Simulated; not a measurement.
# Geometry relaxation, with input and output: CF3

System: CF3, multiplicity 2.
Method: UKS PBE0-D4/def2-TZVP.

Figures and captions count atoms from 1; the log counts them from 0 in places.

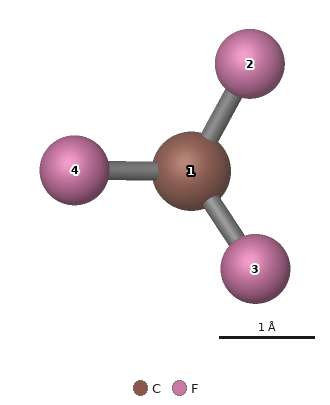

**Figure 1.** The input geometry (ball-and-stick view, seen on its broad side; atoms are numbered from 1 in the order of the input).

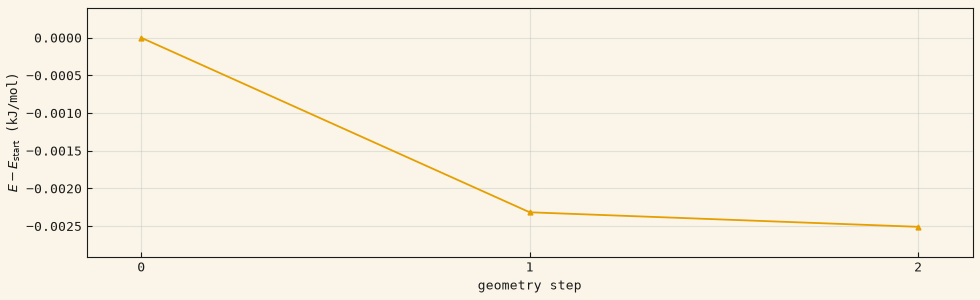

**Figure 2.** Progress of the relaxation, step by step (the first geometry is step 0 here and step 1 in the log). The energy falls by next to nothing (0.0 kJ/mol) in 2 geometry steps. Largest force component: 0.042 eV/Å at the start, 0.0019 eV/Å at the end. The atoms keep their places after the best rigid fit (all moves are under 0.005 Å).

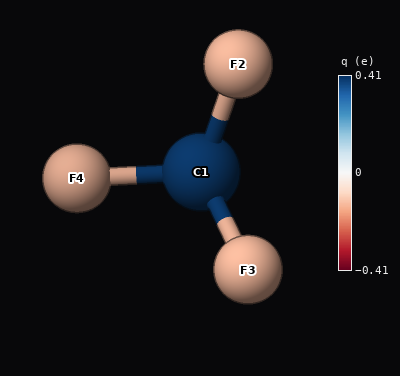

**Figure 3.** Mulliken charges, as the colour of each atom (ball-and-stick view, seen at an oblique angle; atoms are numbered from 1 in the order of the input; Mulliken charges depend strongly on the basis). By element: C +0.39 and F −0.13 e.

The input that produced these results follows, with the program's output.

### The input
```yaml
crystal:
  periodic: [false, false, false]
  atoms:
    - {symbol: C, position_ang: [0.462538, -0.059664, 2.914243]}
    - {symbol: F, position_ang: [1.404641, -0.944729, 3.141186]}
    - {symbol: F, position_ang: [-0.670018, -0.409090, 3.477815]}
    - {symbol: F, position_ang: [0.833521, 1.142575, 3.287631]}
basis:
  gaussian: {orbitals: def2-TZVP}
magnetization: {spin_polarized: true, initial_magnetization: 1}
hamiltonian: {xc: pbe0, dispersion: d4}
relax: {f_tol: 0.005, max_steps: 200}
```

Run as:
```bash
dft run in.yaml --threads 4 --pin off --events-out ev --progress --plain --max-ram 66560MiB --backend cpu
```

### What the program printed
```
Functional definition: PBE0
  name "PBE0"
  cite "Adamo & Barone, J. Chem. Phys. 110, 6158 (1999) doi:10.1063/1.478522"
  cite "Perdew, Burke & Ernzerhof, Phys. Rev. Lett. 77, 3865 (1996) doi:10.1103/PhysRevLett.77.3865"
  parent pbe
  parameter a = 0.25
  parameter kappa = 0.804
  parameter beta = 0.06672455060314922
  exchange = (1 - a)*pbe_x(kappa = kappa, mu = beta*pi^2/3) + a*exact_x
  correlation = pbe_c(beta = beta)
648 factors; their error is unknown
mean field evaluation 1: about -9179.4144 eV, gradient 2.4e1 eV
mean field evaluation 2: about -9178.2801 eV, gradient 3.2e1 eV
mean field evaluation 4: about -9180.8893 eV, gradient 5.9e-1 eV
mean field evaluation 8: about -9180.9285 eV, gradient 2.2e-1 eV
mean field evaluation 16: about -9180.9286 eV, gradient 3.8e-5 eV
mean field -9180.92858010 eV, -337.3929022616 hartree, gradient 3.8e-5 eV, S^2 0.751865; 0 other end points of the search recorded, 0 dependent functions left out
the calculation of the forces begins
reference -9180.92859461 eV, -337.3929027952 hartree; 17, 16 occupied and 107, 108 virtual orbitals, 648 factors
relax step   1: F+E_penalty+E_count = -9180.95902703 eV  Δ(F+E_penalty+E_count) = +0.000e0 eV  max|allowed force component| = 4.212e-2 eV/Å  Δτ_max = 0.0000 Å  (28 SCF iters, accepted)
these checks for a lower state are left out or cut short: starts, cluster_reference, orbital_swaps, neighbouring_geometries, increment
648 factors; their error is unknown
mean field -9180.92860353 eV, -337.3929031227 hartree, gradient 1.0e-5 eV, S^2 0.751866; 0 other end points of the search recorded, 0 dependent functions left out
the calculation of the forces begins
reference -9180.92861805 eV, -337.3929036562 hartree; 17, 16 occupied and 107, 108 virtual orbitals, 648 factors
relax step   2: F+E_penalty+E_count = -9180.95905111 eV  Δ(F+E_penalty+E_count) = -2.408e-5 eV  max|allowed force component| = 7.106e-3 eV/Å  Δτ_max = 0.0011 Å  (35 SCF iters, accepted)
these checks for a lower state are left out or cut short: starts, cluster_reference, orbital_swaps, neighbouring_geometries, increment
648 factors; their error is unknown
mean field evaluation 32: about -9180.9286 eV, gradient 1.1e-5 eV
mean field -9180.92860572 eV, -337.3929032034 hartree, gradient 1.1e-5 eV, S^2 0.751866; 0 other end points of the search recorded, 0 dependent functions left out
the calculation of the forces begins
reference -9180.92862024 eV, -337.3929037369 hartree; 17, 16 occupied and 107, 108 virtual orbitals, 648 factors
relax step   3: F+E_penalty+E_count = -9180.95905295 eV  Δ(F+E_penalty+E_count) = -1.837e-6 eV  max|allowed force component| = 1.854e-3 eV/Å  Δτ_max = 0.0001 Å  (35 SCF iters, accepted)
648 factors; their error is unknown
mean field -9180.92860572 eV, -337.3929032034 hartree, gradient 1.0e-5 eV, S^2 0.751866; 1 other end points of the search recorded, 0 dependent functions left out
the calculation of the forces begins
reference -9180.92862024 eV, -337.3929037369 hartree; 17, 16 occupied and 107, 108 virtual orbitals, 648 factors
Total energy: -9180.95906747 eV, -337.3940226519 hartree
Atom 0 at     0.462393    -0.059635     2.913303 Å, force    -0.000120     0.000155    -0.000985 eV/Å
Atom 1 at     1.404614    -0.944663     3.141514 Å, force     0.001456    -0.001421     0.000085 eV/Å
Atom 2 at    -0.669867    -0.409070     3.478114 Å, force    -0.001854    -0.000567     0.000622 eV/Å
Atom 3 at     0.833542     1.142459     3.287945 Å, force     0.000518     0.001833     0.000278 eV/Å
Dipole moment:    -0.007889     0.001408    -0.050862 e Å
```

### Trajectory as extended XYZ (Å, eV, eV/Å), 3 frames, from step=1 to step=3
```
4
Properties=species:S:1:pos:R:3:forces:R:3 step=1 energy=-9180.95903
C     0.4625   -0.0597    2.9142   -0.0064   0.0016  -0.0421
F     1.4046   -0.9447    3.1412    0.0086  -0.0068   0.0129
F    -0.6700   -0.4091    3.4778   -0.0065  -0.0029   0.0154
F     0.8335    1.1426    3.2876    0.0043   0.0081   0.0138
4
Properties=species:S:1:pos:R:3:forces:R:3 step=2 energy=-9180.95905
C     0.4624   -0.0596    2.9132    0.0002   0.0002   0.0008
F     1.4045   -0.9446    3.1416    0.0052  -0.0052  -0.0012
F    -0.6697   -0.4090    3.4781   -0.0071  -0.0020   0.0008
F     0.8335    1.1423    3.2880    0.0017   0.0070  -0.0004
4
Properties=species:S:1:pos:R:3:forces:R:3 step=3 energy=-9180.95905
C     0.4624   -0.0596    2.9133   -0.0001   0.0002  -0.0010
F     1.4046   -0.9447    3.1415    0.0015  -0.0014   0.0001
F    -0.6699   -0.4091    3.4781   -0.0019  -0.0006   0.0006
F     0.8335    1.1425    3.2879    0.0005   0.0018   0.0003
```

### Key numbers

```json
{"quantity": "outcome", "value": "converged"}
{"quantity": "total energy", "value": "−9180.9591 eV"}
{"quantity": "mean-field energy", "value": "−9180.9286 eV"}
{"quantity": "dispersion energy", "value": "−0.0304 eV"}
{"quantity": "⟨S²⟩", "value": "0.752"}
{"quantity": "SCF solution under orbital rotations", "value": "stable"}
{"quantity": "largest force (length of the vector) at the end", "value": "0.002 eV/Å"}
{"quantity": "dipole moment", "value": "0.25 D"}
{"quantity": "hardware", "value": "4 CPU threads, shared host"}
{"quantity": "wall time", "value": "4.7 s (CPU time 16 s)"}
{"quantity": "peak memory", "value": "0.84 GiB"}
```

Hardware: 4 threads of AMD EPYC 7R13. The machine was shared with other jobs. The program was a development build.
